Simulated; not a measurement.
# λ, α²F and ρ(T) of Tl (P6_3/mmc), part 2 of 3

Aim: how strongly do electrons couple to phonons in Tl (P6_3/mmc), and what resistivity does that give?

DFT PBE, scalar-relativistic, plane waves, PAW; PAW set soft_1.

So far. Step 3 (Relaxation): The largest force is now zero by symmetry and the largest stress component 0.0091 GPa. Step 4 (Tight relaxation): The largest force is now zero by symmetry and the largest stress component 0.0072 GPa, small enough for phonons. The relaxed cell has a = 3.571, c = 5.671 Å (conventional setting).

## (5) Resistivity: q 3×3×2, k 9×9×4, scattering 12×12×8

Phonons, couplings and the Boltzmann equation in one run.

Contents of input.yaml:

```yaml
crystal:
  lattice:
    - [3.5712631718, 0.0, 0.0]
    - [-1.7856315859, 3.0928046304, 0.0]
    - [0.0, 0.0, 5.6709917358]
  atoms:
    - { symbol: Tl, position: [0.3333333333, 0.6666666667, 0.25] }
    - { symbol: Tl, position: [0.6666666667, 0.3333333333, 0.75] }
kpoints:
  mp_grid: { grid: [9, 9, 4] }
hamiltonian:
  xc: pbe
  pseudopotentials: { kind: paw, paw: { folder: soft_1 } }
scf:
  occupations: { method: methfessel_paxton, width: 0.2 }
output:
  eigenvalues: true
phonons:
  method: dfpt
  qmesh: [3, 3, 2]
  temperatures: { t_max: 1000, t_step: 50 }
  qpath:
    path:
      - [[0.0, 0.0, 0.0], [0.5, 0.0, 0.0], [0.33333333, 0.33333333, 0.0], [0.0, 0.0, 0.0], [0.0, 0.0, 0.5], [0.5, 0.0, 0.5], [0.33333333, 0.33333333, 0.5], [0.0, 0.0, 0.5]]
      - [[0.5, 0.0, 0.5], [0.5, 0.0, 0.0]]
    npoints: 6
  electrical_resistivity:
    mesh: [12, 12, 8]
    temperatures: [20.0, 50.0, 80.0, 100.0, 150.0, 200.0, 273.0, 300.0, 400.0, 500.0, 600.0, 800.0]
  superconductivity: { mesh: [12, 12, 8] }
```

Run with:

```bash
$ dft run input.yaml --threads 16 --pin off --max-ram 92160MiB --backend cuda --events-out ev --progress --plain --runs-dir out --max-vram 78GiB
```

Numbers of over 12 decimals in the logs are rounded to 6 here.

Output:

```text
[the first part of the log is left out]
  E_nonlocal   = 629.891756
  E_hartree    = 637.637029
  E_xc         = -371.831919
  E_vxc        = -246.384758  (∫ρ·V_xc dr)
  E_paw        = -20369.984208  (= ΣΔE_a)
  E_vpaw       = -479.099755  (= ΣTr[D̂ρ^β])
  E_aug_tail   = -0.000087  (compensation charges beyond the density's cutoff)
  E_ewald      = -2229.503550
  E_smearing   = 0.000389  (= −TS)
  E_closure    = 0.000000  (closes the sum)
  Σ components = -22892.595538   (vs F -22892.595538, Δ=0.00e0)
--- Band table (eV; the first three rows and the last of 36) ---
  k-point 0: bands = ["-2.2882", "-2.1305", "-2.1040", "-2.1040", "-2.0622", "-2.0622", "-2.0339", "-2.0339", "-1.7568", "-1.7568", "-0.1039", "4.2578", "6.8840", "16.6656", "16.6656", "18.5758", "18.5758"]
  k-point 1: bands = ["-2.2569", "-2.1404", "-2.1397", "-2.1397", "-2.0900", "-2.0900", "-1.9513", "-1.9513", "-1.7755", "-1.7755", "0.2169", "2.8262", "8.9586", "16.5257", "16.9192", "16.9192", "18.2888"]
  k-point 2: bands = ["-2.1890", "-2.1890", "-2.1351", "-2.1351", "-2.1351", "-2.1351", "-1.8431", "-1.8431", "-1.8431", "-1.8431", "1.2078", "1.2078", "12.4863", "12.4863", "17.5795", "17.5795", "17.5795"]
  k-point 35: bands = ["-2.2506", "-2.2506", "-2.0644", "-2.0644", "-1.9605", "-1.9605", "-1.9383", "-1.9383", "-1.7496", "-1.7496", "5.1015", "5.1015", "8.5845", "8.5845", "9.6431", "9.6431", "16.5336"]
--- Phonons (Γ-DFPT): 2 representative perturbations + reference (Σ response iterations 11) ---
  ASR residual: 9.967e-6 → 0.000e0 eV/Å²; symmetrization residual: 1.910e-11 eV/Å²
  ASR residual per site (eV/Å²): 9.97e-6 9.97e-6
  Γ frequencies (cm⁻¹): 0.00 0.00 0.00 22.90 22.90 80.69
--- Phonons (arbitrary-q DFPT): 6 irreducible q on the 3×3×2 mesh ---
  q = [0.0000, 0.0000, 0.0000] (star 1, of the zone-centre solve; hermiticity 2.82e-14, symmetrization 7.81e-12): -0.00 0.00 0.00 22.90 22.90 80.69
  q = [0.0000, 0.0000, -0.5000] (star 1, 2 solved perturbations in 102 linear systems a pass and spin channel, the states on 36 of 324 k-point pairs; hermiticity 6.85e-13, symmetrization 1.67e-11): 16.05 16.05 16.05 16.05 44.68 44.68
  q = [0.0000, 0.3333, 0.0000] (star 6, 3 solved perturbations in 405 linear systems a pass and spin channel, the states on 135 of 324 k-point pairs; hermiticity 1.35e-11, symmetrization 5.54e-13): -3.94 24.13 36.86 47.09 58.48 64.78
  q = [0.0000, 0.3333, -0.5000] (star 6, 3 solved perturbations in 405 linear systems a pass and spin channel, the states on 135 of 324 k-point pairs; hermiticity 9.42e-11, symmetrization 7.31e-13): 25.54 25.54 26.33 26.33 55.80 55.80
  q = [0.3333, 0.3333, 0.0000] (star 2, 2 solved perturbations in 162 linear systems a pass and spin channel, the states on 57 of 324 k-point pairs; hermiticity 1.20e-11, symmetrization 1.23e-11): 40.38 44.76 44.76 47.57 47.57 52.93
  q = [0.3333, 0.3333, -0.5000] (star 2, 2 solved perturbations in 162 linear systems a pass and spin channel, the states on 57 of 324 k-point pairs; hermiticity 1.07e-11, symmetrization 1.03e-11): -13.03 -13.03 38.17 38.17 58.51 58.51
  sum rule: each row above includes the acoustic sum rule's correction from the zone centre's row sums; it moved no ω² by more than (0.12 cm⁻¹)²
  mesh force constants: q→R imaginary residual 0.00e0; ASR residual 9.967e-6 → 0.000e0 eV/Å²; symmetrization residual 1.554e-15 eV/Å²
  interpolated dispersion: 50 rows × 6 modes
  density of states and harmonic sums: on the 21×21×12 q-mesh, interpolated from the force constants of a 3×3×2 supercell (no non-analytic term)
  largest difference from the sums on the solved wave vectors: F 2.37e-1 eV, S 2.90e-4 and C_V 5.28e-5 eV/K
  zero-point energy: 0.013696 eV/cell   skipped modes (ω ≤ 0): 52, of them read as no rigid motion or as one in doubt: 49 (1.111e-1 modes/cell left out, lowest -13.03 cm⁻¹)   left out of the sums: 1.86e-2 of the cell's modes: C_V's classical limit lies that fraction below 3 k_B per atom; for a crystal, a wire or a layer, F and S can be off by more, and a phonons.interpolated_qmesh denser along its periods is the remedy for the sampling
```

The job ended after 3 s (1 × NVIDIA GB200 with 16 threads of Arm Neoverse V2, shared host; peak memory 1.4 GiB).

The run ended with an error.

The program's message: “electrical resistivity: the mode of lowest frequency at the wavevector [0.3333, 0.3333, -0.5000] is imaginary, -13.03 cm⁻¹ (written negative): the force constants describe an unstable lattice; relax t …”

The run stops because a mode is imaginary on the scattering mesh, where no scattering rate is defined; denser k meshes, other smearings and, between solved wavevectors, finer q meshes show whether the instability is real.

## (6) Electron–phonon run: q 3×3×2, k 9×9×6, scattering 18×18×8

The next rung changes the k mesh of the density and its response; the scattering mesh, which samples the Fermi surface.

input.yaml, as its differences from that of step 5:

```diff
@@ -9,3 +9,3 @@
 kpoints:
-  mp_grid: { grid: [9, 9, 4] }
+  mp_grid: { grid: [9, 9, 6] }
 hamiltonian:
@@ -27,4 +27,4 @@
   electrical_resistivity:
-    mesh: [12, 12, 8]
+    mesh: [18, 18, 8]
     temperatures: [20.0, 50.0, 80.0, 100.0, 150.0, 200.0, 273.0, 300.0, 400.0, 500.0, 600.0, 800.0]
-  superconductivity: { mesh: [12, 12, 8] }
+  superconductivity: { mesh: [18, 18, 8] }
```

Output:

```text
[...]
Crystal: 2 atoms, lattice volume = 62.637 Å³
Basis set: ecut = 420 eV, 1225 PW (Γ), exchange–correlation on 48×48×80 points (8 copies of the dense FFT grid, shifted against one another)
Bands: 17, of which v1, the nominal top of the filled ones, is band 13 counted from 1 (12 counted from 0)
Symmetry: 24 space group operations
k-points: 48 of 486
[...]
SCF iter   1: F=—  HF=-22892.704476 eV  |F-HF|=—  |Δ(HF+E_count)|=         —  Δρ=1.09e-2  dr2=1.19e-1  ethr=3.10e-3  ⟨swp⟩=5.3  Hψ=3700  notcnv=0
[...]
SCF iter   2: F=—  HF=-22892.668146 eV  |F-HF|=—  |Δ(HF+E_count)|=   3.63e-2  S|Δr|=    0.00e0  Δρ=6.11e-3  dr2=3.69e-2  ethr=4.58e-4  ⟨swp⟩=1.6  Hψ=1411  notcnv=0
[...]
SCF iter  10: F=-22892.658538 eV  HF=-22892.658538 eV  |F-HF|=7.28e-12  |Δ(HF+E_count)|=  3.64e-12  S|Δr|=    0.00e0  Δρ=3.13e-8  dr2=6.96e-13  ethr=1.00e-12  ⟨swp⟩=5.0  Hψ=3096  notcnv=0
SCF 1 converged in 10 iterations: F = -22892.658538 eV  dr2 = 6.96e-13
[...]
NSCF: frozen V_eff on 48 k-points, pencils in batches of 32, up to order 68
[...]
NSCF: frozen V_eff on 48 k-points
[...]
DFPT response loops at q = (0, 0, 0) (fractional): preconditioner auto → Kerker (q_TF=auto, 2.356 Å⁻¹) (partly filled bands, converged f_vac=0.000); β = 1.00, the filter's whole step (`scf.mixing.beta` (0.50) is not read by the response loops under this deck's `scf.mixing.preconditioner`; to damp them name `kerker` or `kerker_dos`, under which they read `scf.mixing.beta`, and type it under 1.00, their step now; both keys bind the ground state too); Anderson in place of MSR1; while a model of the screening serves, it and β = 1 on shorter waves in the place of filter and β
[...]
SCF iter   1: F=—  HF=-22892.704476 eV  |F-HF|=—  |Δ(HF+E_count)|=         —  Δρ=1.09e-2  dr2=1.19e-1  ethr=3.10e-3  ⟨swp⟩=5.3  Hψ=3700  notcnv=0
[...]
SCF iter   5: F=—  HF=-22892.658489 eV  |F-HF|=—  |Δ(HF+E_count)|=   7.18e-5  S|Δr|=    0.00e0  Δρ=5.74e-5  dr2=1.90e-6  ethr=1.42e-7  ⟨swp⟩=2.8  Hψ=1458  notcnv=0
[...]
SCF 2 converged in 10 iterations: F = -22892.658538 eV  dr2 = 7.18e-13
[...]
SCF converged after 10 iterations
[...]
Hall coefficient in a weak field at 50 K (a third of the trace): -1.102e-10 m³/C (as a tensor it moves by 10.5 % between the two finest meshes); by each state's relaxation time: -9.133e-11 m³/C; by a constant relaxation time: -1.180e-10 m³/C
  mean free path at 80 K (of a tensor a third of its trace): 24.3 nm by what each carries, 22.2 by the Fermi surface alone
[...]
the resistivity times a path that all electrons share, by the Fermi surface of the deck's mesh alone (a third of the trace): 1.162e-15 Ω·m²
  not converged in the mesh (λ; λ_tr; the resistivity at 20 K by 15.14 %; the resistivity at 50 K by 14.87 %; the resistivity at 80 K by 14.89 %; the resistivity at 100 K by 14.89 %; the resistivity at 150 K by 14.85 %; the resistivity at 200 K by 14.79 %; the resistivity at 273 K by 14.66 %; the resistivity at 300 K by 14.60 %; the resistivity at 400 K by 14.31 %; the resistivity at 500 K by 13.92 %; the resistivity [...]
  vibrations of 18 cells: unjudged by the run; compare a larger repeat
  the changes of the potential over all sites missed a rigid shift's by 0.00 % (the site terms' by 0.00 %)
  at the force constants' own smearing the fine mesh and the k-points of their solves give squared frequencies that differ by 19.9 % of the larger at the most, at (0, 0, -0.5)
--- Superconductivity: potentials and phonons of a 3×3×2 supercell ---
           mesh         λ    ħω_log (meV)  μ* declared at (meV)
        18×18×8    1.0330           3.872                4.654
          9×9×4    1.2276           3.863                4.643
  λ by the species' shares of the modes' patterns: Tl 1.0330
  with the Fermi level up to 9.7 meV (the hardest mode) off, states and modes as they are: density of states 0.4475 to 0.4487 /eV of one spin and cell, λ 1.0310 to 1.0350
  transition temperature on the deck's mesh (K), isotropic and anisotropic, restricted to the Fermi surface (FSR) and over the full bandwidth (FBW), and the last with the density of states resolved in a narrower window:
        μ*   McMillan   Allen–Dynes      iso. FSR      iso. FBW    aniso. FSR    aniso. FBW  narrow window
      0.08      3.590         3.865         3.746         3.746         3.794         3.794          3.794
      0.10      3.286         3.514         3.357         3.357         3.406         3.406          3.406
      0.12      2.987         3.176         2.986         2.986         3.037         3.037          3.037
      0.13      2.839         3.012         2.807         2.807         2.859         2.859          2.859
      0.14      2.694         2.850         2.634         2.634         2.687         2.687          2.687
      0.16      2.408         2.537         2.303         2.303         2.356         2.356          2.356
      0.20      1.865         1.951         1.705         1.705         1.760         1.760          1.760
  isotope coefficients −∂ln Tc/∂ln M under μ* = 0.13, the force constants as they are, of the isotropic transitions restricted to the Fermi surface and over the full bandwidth: Tl 0.447 and 0.447
  gaps at the Fermi level over the full bandwidth under μ* = 0.1, 0.852 K: 0.406 to 0.725 meV
[...]
not converged in the mesh (λ, the transition temperature): between neighbouring meshes, the two finest first, λ moves by 18.84 % and the anisotropic transition temperature over the full bandwidth at μ* = 0.13 by 33.50 %; converged means that the two finest part by at most 2.00 % and 5.00 %
  vibrations of 18 cells: unjudged by the run; compare a larger repeat
[...]
```

It took 38 s on 1 × NVIDIA GB200 with 16 threads; peak memory 4.3 GiB; 6.1 min of CPU time.

Numbers from this step:

```
zero point energy                                                              : 0.01592 eV/cell
share of imaginary modes in the plain interpolation between solved wavevectors : 0
highest frequency, solved or plainly interpolated                              : 78.1 cm⁻¹
Debye temperature (second moment)                                              : 85 K
resistivity at 300 K                                                           : 20.4 μΩ cm, mean of the axes
coupling constant λ                                                            : 1.033
density of states at the Fermi level                                           : 0.448 states/eV a spin and cell
log mean phonon energy ħω_log                                                  : 3.872 meV
transport coupling constant λ_tr                                               : 0.8763, 0.8763, 0.8866 (xx, yy, zz)
Drude plasma energy                                                            : 6.887, 6.887, 7.872 eV (xx, yy, zz)
resistivity times mean free path                                               : 12.52, 12.52, 9.826 × 10⁻¹⁶ Ω m² (xx, yy, zz)
second-moment phonon energy ħω₂                                                : 4.654 meV
coupling λ by branch                                                           : 0.318, 0.229, 0.159, 0.143, 0.104, 0.0801 (branches by rank of frequency)
```

Some points of the scattering mesh along the symmetry lines, up to three branches each (those of largest λ), at most 39 rows; the frequencies are those of the scattering step, which can differ from the solved and plainly interpolated ones; single rows converge slowly. Mode couplings:

| q1 | q2 | q3 | branch | ħω (meV) | λ_q | half width (meV) |
| --- | --- | --- | --- | --- | --- | --- |
| 0.4444 | 0.1111 | 0 | 1 | 3.41 | 0.325 | 0.00531 |
| 0.4444 | 0.1111 | 0 | 2 | 4.16 | 0.27 | 0.00657 |
| 0.4444 | 0.1111 | 0 | 3 | 5.62 | 0.146 | 0.00647 |
| 0.2778 | 0.2778 | 0 | 1 | 4.42 | 0.197 | 0.00544 |
| 0.2778 | 0.2778 | 0 | 2 | 4.84 | 0.149 | 0.00493 |
| 0.2778 | 0.2778 | 0 | 4 | 6.32 | 0.227 | 0.0128 |
| 0.0556 | 0.0556 | 0 | 1 | 0.86 | 1.11 | 0.00116 |
| 0.0556 | 0.0556 | 0 | 2 | 1.07 | 0.461 | 7.45e-4 |
| 0.0556 | 0.0556 | 0 | 4 | 3.74 | 0.392 | 0.00771 |
| 0 | 0 | 0.375 | 1 | 1.81 | 0.463 | 0.00214 |
| 0 | 0 | 0.375 | 2 | 1.81 | 0.463 | 0.00214 |
| 0 | 0 | 0.375 | 3 | 2.6 | 0.267 | 0.00253 |
| 0.3333 | 0 | 0.5 | 1 | 3.56 | 0.271 | 0.00484 |
| 0.3333 | 0 | 0.5 | 2 | 3.56 | 0.271 | 0.00484 |
| 0.3333 | 0 | 0.5 | 3 | 4.13 | 0.27 | 0.00649 |
| 0.3333 | 0.3333 | 0.5 | 1 | 2.99 | 0.542 | 0.00683 |
| 0.3333 | 0.3333 | 0.5 | 2 | 2.99 | 0.542 | 0.00683 |
| 0.3333 | 0.3333 | 0.5 | 3 | 6.06 | 0.204 | 0.0105 |
| 0.1111 | 0.1111 | 0.5 | 1 | 3.05 | 0.257 | 0.00338 |
| 0.1111 | 0.1111 | 0.5 | 3 | 3.61 | 0.268 | 0.00492 |
| 0.1111 | 0.1111 | 0.5 | 4 | 3.61 | 0.268 | 0.00492 |
| 0.5 | 0 | 0.5 | 1 | 3.68 | 0.437 | 0.0083 |
| 0.5 | 0 | 0.5 | 2 | 3.68 | 0.437 | 0.0083 |
| 0.5 | 0 | 0.5 | 3 | 4.05 | 0.292 | 0.00674 |
| 0.5 | 0 | 0 | 1 | 2.55 | 0.456 | 0.00417 |
| 0.5 | 0 | 0 | 2 | 4.27 | 0.147 | 0.00375 |
| 0.5 | 0 | 0 | 3 | 4.85 | 0.184 | 0.00611 |

By its own test the run is not converged in the mesh. λ = 1.03 and 20.4 μΩ cm at 300 K. The run's own test puts 15 % between its two finest meshes on the component of the resistivity at 300 K that moves most, so it is not converged. By the run's own test λ moves by 19 % between its two finest scattering meshes.

## (7) Coupling and resistivity: q 3×3×2, k 12×12×6, scattering 18×18×12

The next rung changes the k mesh of the density and its response; the scattering mesh, which samples the Fermi surface.

input.yaml, as its differences from that of step 6:

```diff
@@ -9,3 +9,3 @@
 kpoints:
-  mp_grid: { grid: [9, 9, 6] }
+  mp_grid: { grid: [12, 12, 6] }
 hamiltonian:
@@ -27,4 +27,4 @@
   electrical_resistivity:
-    mesh: [18, 18, 8]
+    mesh: [18, 18, 12]
     temperatures: [20.0, 50.0, 80.0, 100.0, 150.0, 200.0, 273.0, 300.0, 400.0, 500.0, 600.0, 800.0]
-  superconductivity: { mesh: [18, 18, 8] }
+  superconductivity: { mesh: [18, 18, 12] }
```

Output:

```text
[...]
Crystal: 2 atoms, lattice volume = 62.637 Å³
Basis set: ecut = 420 eV, 1225 PW (Γ), exchange–correlation on 48×48×80 points (8 copies of the dense FFT grid, shifted against one another)
Bands: 17, of which v1, the nominal top of the filled ones, is band 13 counted from 1 (12 counted from 0)
Symmetry: 24 space group operations
k-points: 76 of 864
[...]
0.12      2.959         3.146         2.956         2.956         3.003         3.004          3.004
      0.13      2.812         2.982         2.779         2.779         2.827         2.827          2.827
      0.14      2.667         2.822         2.606         2.607         2.656         2.656          2.656
      0.16      2.383         2.511         2.278         2.278         2.328         2.328          2.328
      0.20      1.844         1.929         1.685         1.685         1.737         1.737          1.737
[...]
vibrations of 18 cells: unjudged by the run; compare a larger repeat
[...]
[key lines of the parts left out:]
SCF converged after 10 iterations
```

Run time: 45 s. Hardware: 1 × NVIDIA GB200 with 16 threads; peak memory 4.2 GiB; 7.9 min of CPU time.

This step gave:

```yaml
zero_point_energy: 0.01600 eV/cell
highest_frequency_solved_or_plainly_interpolated: 82.4 cm⁻¹
debye_temperature_second_moment: 86 K
resistivity_at_300_k: 20.83 μΩ cm, mean of the axes
coupling_constant_lambda: 1.03
density_of_states_at_the_fermi_level: 0.4417 states/eV a spin and cell
log_mean_phonon_energy_omega_log: 3.852 meV
transport_coupling_constant_lambda_tr: 0.8745, 0.8745, 0.882 (xx, yy, zz)
drude_plasma_energy: 6.765, 6.765, 7.955 eV (xx, yy, zz)
resistivity_times_mean_free_path: 13.07, 13.07, 9.553 × 10⁻¹⁶ Ω m² (xx, yy, zz)
second_moment_phonon_energy_omega: 4.631 meV
coupling_lambda_by_branch: 0.321, 0.226, 0.158, 0.143, 0.104, 0.0786 (branches by rank of frequency)
```

The Eliashberg function α²F has structure finer than the step of the table below, so its rows give means over 0.5 meV, whole bins alone (the curve runs from 0.038 to 9.61 meV). Peaks (meV: height): α²F 3.13: 0.761, 6.37: 0.288, 8.03: 0.470; α²F tr 3.13: 0.731, 8.03: 0.416.

Table of Eliashberg function α²F by phonon energy; means over each step:

| phonon energy (meV) | α²F | α²F tr |
| --- | --- | --- |
| 0.5 | 0.00309 | 8.0e-4 |
| 1.0 | 0.0143 | 0.00632 |
| 1.5 | 0.0369 | 0.0218 |
| 2.0 | 0.0997 | 0.0749 |
| 2.5 | 0.218 | 0.195 |
| 3.0 | 0.527 | 0.501 |
| 3.5 | 0.568 | 0.497 |
| 4.0 | 0.413 | 0.348 |
| 4.5 | 0.356 | 0.307 |
| 5.0 | 0.333 | 0.286 |
| 5.5 | 0.294 | 0.247 |
| 6.0 | 0.229 | 0.189 |
| 6.5 | 0.234 | 0.196 |
| 7.0 | 0.200 | 0.171 |
| 7.5 | 0.251 | 0.217 |
| 8.0 | 0.392 | 0.337 |
| 8.5 | 0.198 | 0.142 |
| 9.0 | 0.0194 | 0.0107 |

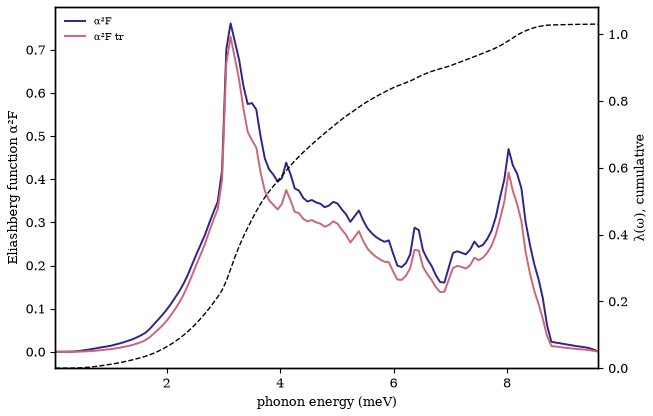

Eliashberg function α²F against phonon energy. The dashed line is the running λ.

By its own test the run is not converged in the mesh. λ = 1.03 and 20.8 μΩ cm at 300 K, against 1.03 and 20.4 in the run with q 3×3×2, k 9×9×6, scattering 18×18×8 (-0.3 % and +2.1 %). The run's own test puts 16 % between its two finest meshes on the component of the resistivity at 300 K that moves most, more than that change. By the run's own test λ moves by 9 % between its two finest scattering meshes.

(Continued in part 3 of 3.)

[Logs are printed without paths, hosts, clocks, repeated set-up lines and the standing remarks that a program may print on its own settings, such as how far it seeks lower states.]

[Hosts, paths, dates, database ids (printed as entryN), source tags and the programs' standing remarks are cut or masked in the printed files.]
